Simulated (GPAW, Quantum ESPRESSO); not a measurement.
# Core-hole calculation of the O K edge in Ca3GeO (Pm-3m), part 3 of 4

Aim: the O K edge of Ca3GeO (Pm-3m) by two routes, a Lanczos recursion (XSpectra) and a sum over empty bands (GPAW), to see which features are robust.

Quantum ESPRESSO 7.5 and GPAW 26.7.0; core-hole supercells, plane-wave PAW LDA.

So far. Step 8 (Spectrum with XCH, O atom 5 (Quantum ESPRESSO)): The total-energy difference is 535.15 eV. One term is added: -8.83 eV, since the hole is spin-paired here and a spin-polarised one costs that much less in the free atom (computed apart). The photon energy is then 526.32 eV. The functional leaves an error in such absolute values: in the free atom LDA prices this hole 4.1 eV below PBE (computed apart), and PBE is itself good to a few eV.

## 9. Another broadening

Level of this step: X-ray absorption near-edge structure, plane-wave PAW LDA, one-electron final states by a Lanczos continued fraction (Quantum ESPRESSO).

The final state's lifetime shortens with energy, so measured features broaden above the edge; the saved Lanczos coefficients are redrawn with a width that grows.

Input file xspectra_plot.in:

```
&input_xspectra
   calculation='xanes_dipole', edge='K'
   prefix='x', outdir='tmp', xiabs=3, xe0=9.0934
   xonly_plot=.true., x_save_file='xanes.sav'
   xniter=3000, xcheck_conv=20, xerror=0.005
   xcoordcrys=.false., xepsilon(1)=1, xepsilon(2)=0, xepsilon(3)=0
/
&plot
   xnepoint=413, xemin=-10, xemax=45, terminator=.true., cut_occ_states=.true.
   gamma_mode='variable', gamma_energy(1)=4, gamma_energy(2)=25, gamma_value(1)=0.3, gamma_value(2)=2.5
/
&pseudos
   filecore='../O.wfc'
/
&cut_occ
   cut_desmooth=0.1, cut_stepl=0.05, cut_stepu=0.05, cut_ierror=1e-5
/
6 6 6 0 0 0
```

Run with:

```console
> OMP_NUM_THREADS=1 xspectra.x -in xspectra_plot.in > xspectra_plot.out
```

Numbers of over 12 decimals in the logs are rounded to 6 here.

The program printed:

```text
     [... banner and references ...]
Reading input_file
     -------------------------------------------------------------------------

     calculation: xanes_dipole

     xonly_plot: TRUE
        => only the spectrum plot

     main plot parameters:
        cut_occ_states: TRUE
        gamma_mode:  variable
        -> first, constant up to point ( 4.00, 0.30) [eV]
        -> then, linear up to point (25.00, 2.50) [eV]
        -> finally, constant up to xemax
        xemin [eV]: -10.00
        xemax [eV]:  45.00
        xnepoint:  413
[...]
xemin [eV]: -10.00
        xemax [eV]:  45.00
        xnepoint:  413
        energy-dependent broadening parameter:
         -> first, constant up to point ( 4.00, 0.30) [eV]
         -> then, linear up to point (25.00, 2.50) [eV]
         -> finally, constant up to xemax
        Core level energy [eV]:  -543.1
         (from electron binding energy of neutral atoms in X-ray data booklet)

     Cross-section successfully written in xanes.dat

     -------------------------------------------------------------------------
                                END JOB XSpectra
     -------------------------------------------------------------------------
[key lines of the parts left out:]
Fermi level [eV]:   9.4292
```

Wall time 3 s (1 MPI rank of Arm Neoverse V1, shared host); peak memory 0.05 GiB.

With a Lorentzian half width 0.3 eV up to 4 eV, rising linearly to 2.5 eV at 25 eV, the maxima are 0.7 eV (1.79), 3.9 eV (2.73), 6.8 eV (1.11), 13.9 eV (0.86) and 21.0 eV (0.86).

## 10. Ground state of the crystal (GPAW)

The second program starts from its own ground state, on the same cell and functional.

Input file scf.py:

```python
import numpy as np
from ase import Atoms
from ase.parallel import parprint, paropen
from gpaw import GPAW, PW, FermiDirac, Mixer, MixerDif, setup_paths
from gpaw.test import gen
setup_paths.insert(0, '.')
gen('O', name='nch1s', xcname='LDA', corehole=(1, 0, 0), write_xml=True)
from gpaw.mpi import world
world.barrier()

atoms = Atoms('GeCa3O',
    cell=[[4.728, 0, 0],
     [0, 4.728, 0],
     [0, 0, 4.728]],
    scaled_positions=[[0, 0, 0],
     [0.5, 0, 0.5],
     [0, 0.5, 0.5],
     [0.5, 0.5, 0],
     [0.5, 0.5, 0.5]],
    pbc=True)
atoms.calc = calc = GPAW(legacy_gpaw=True, mode=PW(500, force_complex_dtype=True), xc='LDA', setups={4: 'nch1s'},
    kpts={'size': (5, 5, 5), 'gamma': True}, occupations=FermiDirac(0.05),
    charge=0, mixer=Mixer(0.1, 5, 50), maxiter=150,
    convergence={'density': 0.0001, 'eigenstates': 1e-6}, txt='scf.txt')
energy = atoms.get_potential_energy() + calc.get_reference_energy()
ef = calc.get_fermi_level()
out = dict(energy=energy, fermi=ef, forces=atoms.get_forces().tolist())
parprint(f'all-electron energy {energy:.4f} eV, Fermi level {ef:.4f} eV')
ev = np.array([[calc.get_eigenvalues(k, s) for k in range(len(calc.get_ibz_k_points()))] for s in range(calc.get_number_of_spins())])
out['homo'], out['lumo'], out['counts'] = ev[ev < ef].max(), ev[ev > ef].min(), sorted(set((ev < ef).sum((0, 2)).tolist()))
out['filled'] = (ev[:, 0] < ef).sum(1).tolist()
import json
with paropen('out.json', 'w') as f:
    json.dump(out, f)
```

Run with:

```console
> OMP_NUM_THREADS=1 mpirun -n 4 gpaw python scf.py
```

The program printed:

```text
Input parameters:
  convergence: {density: 0.0001,
                eigenstates: 1e-06}
  kpts: {gamma: True,
         size: (5, 5, 5)}
  maxiter: 150
  mixer: {backend: pulay,
          beta: 0.1,
          method: separate,
          nmaxold: 5,
          weight: 50}
  mode: {ecut: 500.0,
         force_complex_dtype: True,
         name: pw}
  occupations: {fixmagmom: False,
                name: fermi-dirac,
[...]
2s(2) :    -0.872866     1.079797
*s    :     0.127134
2p(4) :    -0.337925     0.876472
*p    :     0.662075
*d    :     0.000000
--------------------------------

Diagonalizing with gridspacing h=0.050

state   all-electron     PAW
-------------------------------
2s:      -0.872866    -0.873954
2p:      -0.337925    -0.341740
*d:                    0.050276
*f:                    0.077289
-------------------------------
all-electron energy -114471.0182 eV, Fermi level 6.2354 eV
[key lines of the parts left out:]
Converged after 16 iterations.
Dipole moment: (-0.000000, -0.000000, -0.000000) |e|*Ang
Free energy:    -26.055223
Fermi level: 6.23536
```

The mesh shows no gap, so the system is treated as a metal and the core electron is put at the Fermi level (neutral cell).

## 11. Spectrum without a core hole, O atom 5 (GPAW)

This cheap baseline ignores the attraction of the hole: it shows the absorber's empty states as they are in the ground state. The data set with a hole of occupation 0 only carries the core orbital.

Input file xas.py:

```python
import numpy as np
from ase import Atoms
from ase.parallel import parprint, paropen
from gpaw import GPAW, PW, FermiDirac, Mixer, MixerDif, setup_paths
from gpaw.test import gen
setup_paths.insert(0, '.')
gen('O', name='nch1s', xcname='LDA', corehole=(1, 0, 0), write_xml=True)
from gpaw.mpi import world
world.barrier()

atoms = Atoms('GeCa3O',
    cell=[[4.728, 0, 0],
     [0, 4.728, 0],
     [0, 0, 4.728]],
    scaled_positions=[[0, 0, 0],
     [0.5, 0, 0.5],
     [0, 0.5, 0.5],
     [0.5, 0.5, 0],
     [0.5, 0.5, 0.5]],
    pbc=True)
atoms.calc = calc = GPAW(legacy_gpaw=True, mode=PW(500, force_complex_dtype=True), xc='LDA', setups={4: 'nch1s'},
    kpts={'size': (7, 7, 7), 'gamma': True}, occupations=FermiDirac(0.1),
    charge=0, mixer=Mixer(0.1, 5, 50), maxiter=150,
    convergence={'density': 0.0001, 'eigenstates': 1e-6}, txt='scf.txt')
energy = atoms.get_potential_energy() + calc.get_reference_energy()
ef = calc.get_fermi_level()
out = dict(energy=energy, fermi=ef, forces=atoms.get_forces().tolist())
parprint(f'all-electron energy {energy:.4f} eV, Fermi level {ef:.4f} eV')
ev = np.array([[calc.get_eigenvalues(k, s) for k in range(len(calc.get_ibz_k_points()))] for s in range(calc.get_number_of_spins())])
out['homo'], out['lumo'], out['counts'] = ev[ev < ef].max(), ev[ev > ef].min(), sorted(set((ev < ef).sum((0, 2)).tolist()))
out['filled'] = (ev[:, 0] < ef).sum(1).tolist()

from ase.units import Ha
from gpaw.xas import dipole_matrix_elements
nb = int(calc.get_number_of_electrons() / 2) + 66
top, nb = nb, nb + 8 + nb // 12
nscf = calc.fixed_density(kpts={'size': (7, 7, 7), 'gamma': True}, nbands=nb,
    convergence={'bands': top, 'eigenstates': 5e-3}, maxiter=60, txt='nscf.txt')
cell = atoms.cell.array
ops = [cell.T @ U.T @ np.linalg.inv(cell.T) for U in nscf.wfs.kd.symmetry.op_scc]
E = np.arange(-25, 34, 0.1)
fwhm = np.interp(E, [4, 25], [0.9, 3.5])
Y, X, zero, highest = 0, 0, 1e9, 1e9
for spin in range(nscf.get_number_of_spins()):
    wfs = nscf.wfs
    mine = wfs.bd.get_slice()  # this rank's bands
    A = dipole_matrix_elements(wfs.setups[4])
    eps = np.zeros((wfs.kd.nibzkpts, nb))
    d = np.zeros((3, A.shape[1], wfs.kd.nibzkpts, nb), complex)
    for kpt in wfs.kpt_u:
        if kpt.s == spin and 4 in kpt.P_ani:
            eps[kpt.k, mine] = kpt.eps_n * Ha
            d[:, :, kpt.k, mine] = (kpt.weight * wfs.nspins / 2) ** 0.5 * np.inner(A, kpt.P_ani[4])
    world.sum(eps)
    world.sum(d)
    T = np.einsum('amkn,bmkn->abkn', d, d.conj()).real
    T = sum(np.einsum('ai,ijkn,bj->abkn', R, T, R) for R in ops) / len(ops)
    empty = eps > ef
    zero, highest = min(zero, eps[empty].min()), min(highest, eps[:, top - 1].min())
    lines = [(eps, T, empty)] if spin == 0 else lines + [(eps, T, empty)]
for eps, T, empty in lines:
    f = np.einsum('aakn->akn', T).reshape(3, -1)
    x = eps.ravel() - zero
    w = np.interp(x, E, fwhm) / 2.35482
    g = np.exp(-0.5 * ((E[:, None] - x) / w) ** 2) / (w * (2 * np.pi) ** 0.5)
    Y = Y + (f * empty.ravel()) @ g.T
    X = X + (f * ~empty.ravel()) @ g.T
out.update(E=E.round(2).tolist(), xas=Y.tolist(), xes=X.tolist(), zero=zero, valid=highest - zero, nk=len(eps), nb=nb)
for i in range(0, len(E), 10):
    parprint(f'{E[i]:7.2f}', *(f'{v:10.3e}' for v in Y[:, i]))
import json
with paropen('out.json', 'w') as f:
    json.dump(out, f)
```

Run with:

```console
> OMP_NUM_THREADS=1 mpirun -n 4 gpaw python xas.py
```

The program printed:

```text
Input parameters:
  convergence: {density: 0.0001,
                eigenstates: 1e-06}
  kpts: {gamma: True,
         size: (7, 7, 7)}
  maxiter: 150
  mixer: {backend: pulay,
          beta: 0.1,
          method: separate,
          nmaxold: 5,
          weight: 50}
  mode: {ecut: 500.0,
         force_complex_dtype: True,
         name: pw}
  occupations: {fixmagmom: False,
                name: fermi-dirac,
[...]
*p    :     0.662075
*d    :     0.000000
--------------------------------

Diagonalizing with gridspacing h=0.050

state   all-electron     PAW
-------------------------------
2s:      -0.872866    -0.873954
2p:      -0.337925    -0.341740
*d:                    0.050276
*f:                    0.077289
-------------------------------
all-electron energy -114471.0360 eV, Fermi level 6.1926 eV
[...]
32.00  6.158e-05  6.158e-05  6.158e-05
  33.00  5.938e-05  5.938e-05  5.938e-05
[key lines of the parts left out:]
Converged after 17 iterations.
Dipole moment: (-0.000000, -0.000000, -0.000000) |e|*Ang
Free energy:    -26.075052
Fermi level: 6.19264
```

The O K spectrum, O atom 5, no core hole (energy from the lowest empty level; intensity scaled to a mean of 1 over the first 20 eV):

```
E (eV)  intensity
  -2.0       0.00
  -0.5       0.00
   1.0       0.69
   2.5       1.14
   4.0       0.82
   5.5       3.00
   7.0       1.29
   8.5       1.29
  10.0       0.39
  11.5       0.48
  13.0       0.69
  14.5       0.92
  16.0       0.84
  17.5       0.66
  19.0       0.69
  20.5       0.76
  22.0       0.90
  23.5       0.92
  25.0       0.93
  26.5       0.88
```

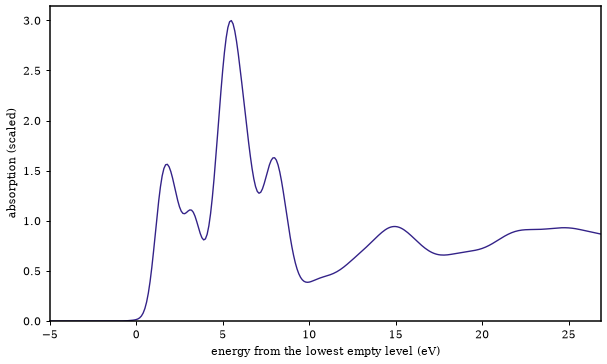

The O K edge, O atom 5, no core hole: main maxima at 1.8, 5.5 and 8.0 eV.

Main maxima below 24 eV (height): 1.8 eV (1.56), 5.5 eV (3.00), 8.0 eV (1.63) and 14.9 eV (0.94). 

The same matrix elements for filled bands give the O K emission of O atom 5 (ground-state approximation; energy from the lowest empty level, largest value 1):

```
E (eV)  emission
 -24.0      0.00
 -22.5      0.00
 -21.0      0.00
 -19.5      0.00
 -18.0      0.00
 -16.5      0.00
 -15.0      0.00
 -13.5      0.00
 -12.0      0.00
 -10.5      0.00
  -9.0      0.00
  -7.5      0.00
  -6.0      0.23
  -4.5      0.72
  -3.0      0.01
  -1.5      0.02
   0.0      0.00
   1.5      0.00
   3.0      0.00
```

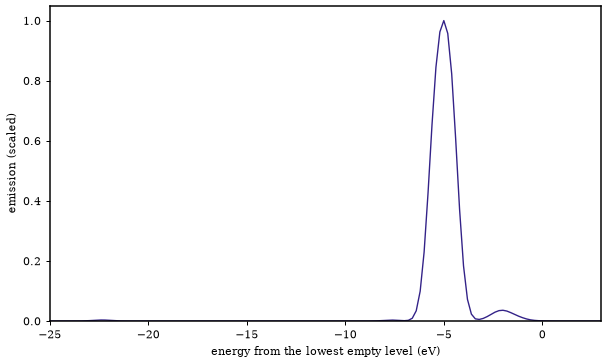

X-ray emission from the filled bands.

Emission maxima: -5.0 eV (1.00).

## 12. Reference energy of the supercell (GPAW)

Total energies of two programs can't be mixed, so the cell and mesh of GPAW's hole run get a reference energy of their own.

Changes to scf.py since step 10:

```diff
@@ -10,14 +10,19 @@
 
-atoms = Atoms('GeCa3O',
-    cell=[[4.728, 0, 0],
-     [0, 4.728, 0],
-     [0, 0, 4.728]],
+atoms = Atoms('Ge2Ca6O2',
+    cell=[[4.728, 0, 4.728],
+     [0, 4.728, 4.728],
+     [-4.728, 0, 4.728]],
     scaled_positions=[[0, 0, 0],
      [0.5, 0, 0.5],
+     [0.5, 0, 0],
+     [0, 0, 0.5],
+     [0, 0.5, 0],
+     [0.5, 0.5, 0.5],
      [0, 0.5, 0.5],
      [0.5, 0.5, 0],
-     [0.5, 0.5, 0.5]],
+     [0.25, 0.5, 0.75],
+     [0.75, 0.5, 0.25]],
     pbc=True)
-atoms.calc = calc = GPAW(legacy_gpaw=True, mode=PW(500, force_complex_dtype=True), xc='LDA', setups={4: 'nch1s'},
-    kpts={'size': (5, 5, 5), 'gamma': True}, occupations=FermiDirac(0.05),
+atoms.calc = calc = GPAW(legacy_gpaw=True, mode=PW(500, force_complex_dtype=True), xc='LDA', setups={8: 'nch1s'},
+    kpts={'size': (5, 5, 5), 'gamma': True}, occupations=FermiDirac(0.1),
     charge=0, mixer=Mixer(0.1, 5, 50), maxiter=150,
```

Run with:

```console
> OMP_NUM_THREADS=1 mpirun -n 4 gpaw python scf.py
```

The program printed:

```text
Input parameters:
  convergence: {density: 0.0001,
                eigenstates: 1e-06}
  kpts: {gamma: True,
         size: (5, 5, 5)}
  maxiter: 150
  mixer: {backend: pulay,
          beta: 0.1,
          method: separate,
          nmaxold: 5,
          weight: 50}
  mode: {ecut: 500.0,
         force_complex_dtype: True,
         name: pw}
  occupations: {fixmagmom: False,
                name: fermi-dirac,
[...]
2s(2) :    -0.872866     1.079797
*s    :     0.127134
2p(4) :    -0.337925     0.876472
*p    :     0.662075
*d    :     0.000000
--------------------------------

Diagonalizing with gridspacing h=0.050

state   all-electron     PAW
-------------------------------
2s:      -0.872866    -0.873954
2p:      -0.337925    -0.341740
*d:                    0.050276
*f:                    0.077289
-------------------------------
all-electron energy -228942.0825 eV, Fermi level 6.2208 eV
[key lines of the parts left out:]
Converged after 16 iterations.
Dipole moment: (-0.000000, -0.000000, 0.000000) |e|*Ang
Free energy:    -52.158952
Fermi level: 6.22077
```

Reference energy: -228942.082 eV with the cores included.

[end of part 3 of 4]

[Banner, clock and machine lines of the logs are left out without a mark of their own.]

[Logs are printed without paths, hosts, clocks, repeated set-up lines and the standing remarks that a program may print on its own settings, such as how far it seeks lower states.]

[Hosts, paths, dates, database ids (printed as entryN), source tags and the programs' standing remarks are cut or masked in the printed files.]

[Lists of maxima count a maximum above −3 eV only where it reaches 4 % of the highest in the window and stands out from its surroundings by 2 % of it (1.5 % where it reaches 55 %); shoulders and weaker maxima are passed over, and of the rest the first, up to two pre-edge ones and the few strongest are named.]
